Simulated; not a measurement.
# Al2Ru: altered inputs and their outcomes

The task, for Al2Ru: alter the input in ways that users do by mistake, and trace each outcome to its cause.

Method: DFT PBEsol, scalar-relativistic, plane waves, PAW for the base; runs at other levels say so in their headings and inputs.

2 further runs of the same task are left out: 1 that didn't finish, 1 set aside as unsound or not needed. Runs told in other sessions of the task aren't counted.

### Step 1. The system as given

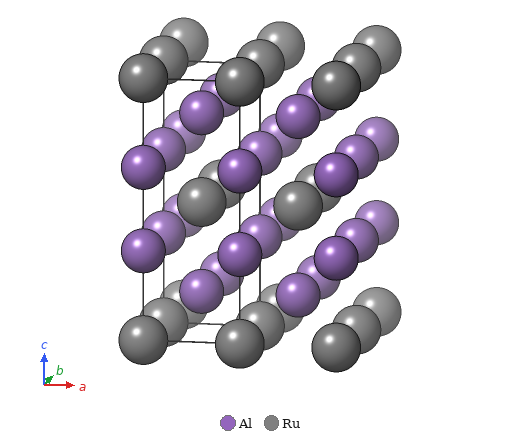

Start, viewed slightly off an axis; aluminium purple, ruthenium grey. 2×2×1 cells are drawn. Atoms on the faces are drawn again on the opposite ones. The cell drawn here is the conventional one.

Coordinates:

```cif
data_structure
_symmetry_space_group_name_H-M 'I4/mmm'
_symmetry_Int_Tables_number 139
_cell_length_a 3.1208
_cell_length_b 3.1208
_cell_length_c 8.4436
_cell_angle_alpha 90.000
_cell_angle_beta 90.000
_cell_angle_gamma 90.000
_cell_volume 82.24
loop_
_atom_site_label
_atom_site_type_symbol
_atom_site_symmetry_multiplicity
_atom_site_Wyckoff_symbol
_atom_site_fract_x
_atom_site_fract_y
_atom_site_fract_z
_atom_site_occupancy
Al1 Al 4 e 0.50000 0.50000 0.15920 1
Ru1 Ru 2 a 0.00000 0.00000 0.00000 1
```

Source of the structure: the Materials Project (structure only). It is taken as it stands there.

### Step 2. The base run, which the others are set against

The input, input.yaml:

```yaml
crystal:
  lattice:
    - [-1.56042162, 1.56042162, 4.22180559]
    - [1.56042162, -1.56042162, 4.22180559]
    - [1.56042162, 1.56042162, -4.22180559]
  atoms:
    - { symbol: Al, position: [0.65920219, 0.65920219, 0.0] }
    - { symbol: Al, position: [0.34079781, 0.34079781, 0.0] }
    - { symbol: Ru, position: [0.0, 0.0, 0.0] }
basis:
  ecutwfc: 420
kpoints:
  mp_grid: { grid: [18, 18, 18] }
hamiltonian:
  xc: pbesol
scf:
  occupations: { method: gaussian, width: 0.1 }
output:
  forces: true
  stress: true
  eigenvalues: true
  populations: true
  write_density: true
  write_potential: true
  elf: true
  volumetric_format: npy
```

Its results, from an earlier run: -2289.1907 eV/atom at zero smearing, pressure -0.43 GPa, largest force 0.049 eV/Å, no gap on the mesh, in 6 SCF cycles and 22 s.

The trials below also drop the population analysis, and some take a cap on SCF cycles, a coarser mesh or a wider smearing so that they end quickly.

### Step 3. Trial 1: the input is changed

Changes to input.yaml since step 2:

```diff
@@ -10,3 +10,3 @@
 basis:
-  ecutwfc: 420
+  ecutwfc: 30
 kpoints:
@@ -17,2 +17,3 @@
   occupations: { method: gaussian, width: 0.1 }
+  max_iter: 53
 output:
@@ -21,6 +22 @@
   eigenvalues: true
-  populations: true
-  write_density: true
-  write_potential: true
-  elf: true
-  volumetric_format: npy
```

Launch:

```console
dft run input.yaml --threads 1 --pin off --max-ram 2560MiB --backend cpu --events-out ev --progress --plain --runs-dir out
```

What it wrote:

```text
Error: inconsistent input (basis.ecutwfc, kpoints, scf.occupations.method): the automatic band count, capped at the 11 plane waves of the smallest per-k basis (k-point 0, counted from 0 among those solved), leaves no empty band above the 11 bands per channel that the deck's 22 electrons occupy, and the occupations search for the Fermi level (a smearing at a finite width, or tetrahedra): a level found among occupied bands alone can fill a metal as an insulator; raise basis.ecutwfc until the smallest per-k basis, which caps the automatic band count, holds at least 12 plane waves (see scf.n_extra_bands in the input reference)
```

Wall time 0.15 s (1 thread of Arm Neoverse V1, shared host); peak memory 0.07 GiB.

**Diagnosis.** The program refused the input before any cycle. The fault is a cutoff meant in rydberg typed as eV. A bare number is read in eV; 1 Ry is 13.606 eV. Remedy: a cutoff in eV, here the recommended one.

### Step 4. Trial 2

Changes to input.yaml since step 2:

```diff
@@ -17,2 +17,3 @@
   occupations: { method: gaussian, width: 0.1 }
+  n_extra_bands: 0
 output:
@@ -21,6 +22 @@
   eigenvalues: true
-  populations: true
-  write_density: true
-  write_potential: true
-  elf: true
-  volumetric_format: npy
```

Launch:

```console
dft run input.yaml --threads 1 --pin off --max-ram 2560MiB --backend cpu --events-out ev --progress --plain --runs-dir out
```

What it wrote:

```text
Error: inconsistent input (scf.n_extra_bands, scf.occupations.method): n_bands = 11 leaves no empty band above the 11 bands per channel that the deck's 22 electrons occupy, and the occupations search for the Fermi level (a smearing at a finite width, or tetrahedra): a level found among occupied bands alone can fill a metal as an insulator; raise scf.n_extra_bands until at least 12 bands are solved (omitted, it auto-derives to 15) (see scf.n_extra_bands in the input reference)
```

Wall time 0.15 s (1 thread of Arm Neoverse V1, shared host); peak memory 0.07 GiB.

What went wrong: The input was turned down. The fault is no empty bands beside a smearing. A smearing spreads electrons over states above the Fermi level, and these must be among the bands solved. The cure is more bands, as the default count gives.

### Step 5. Trial 3

Changes to input.yaml since step 2:

```diff
@@ -15,2 +15,3 @@
   xc: pbesol
+  hubbard: { sites: [{ species: Al, l: f, u_eff: 4.0 }] }
 scf:
@@ -21,6 +22 @@
   eigenvalues: true
-  populations: true
-  write_density: true
-  write_potential: true
-  elf: true
-  volumetric_format: npy
```

Launch:

```console
dft run input.yaml --threads 1 --pin off --max-ram 2560MiB --backend cpu --events-out ev --progress --plain --runs-dir out
```

What it wrote:

```text
Error: inconsistent input (hamiltonian.hubbard.sites[].l, hamiltonian.hubbard.sites[].shell): the file of Al doesn't list 4f, and it can't be added: PBE doesn't bind the shell 4f of the free atom, whose level lies at +1.02 eV. Type an atom or ion with it (hamiltonian.pseudopotentials.projection_atoms), take another file or name another shell
```

Wall time 0.2 s (1 thread of Arm Neoverse V1, shared host); peak memory 0.07 GiB.

**Diagnosis.** The program refused the input before any cycle. The fault is a Hubbard U on a shell that the atom lacks. The term needs an orbital to project on. The cure is the entry removed.

### Step 6. Outcome

| quantity | value |
| --- | --- |
| trial 1 | a cutoff meant in rydberg typed as eV: refused |
| trial 2 | no empty bands beside a smearing: refused |
| trial 3 | a Hubbard U on a shell that the atom lacks: refused |

In words: Of the 3 altered inputs in this session: 3 refused.
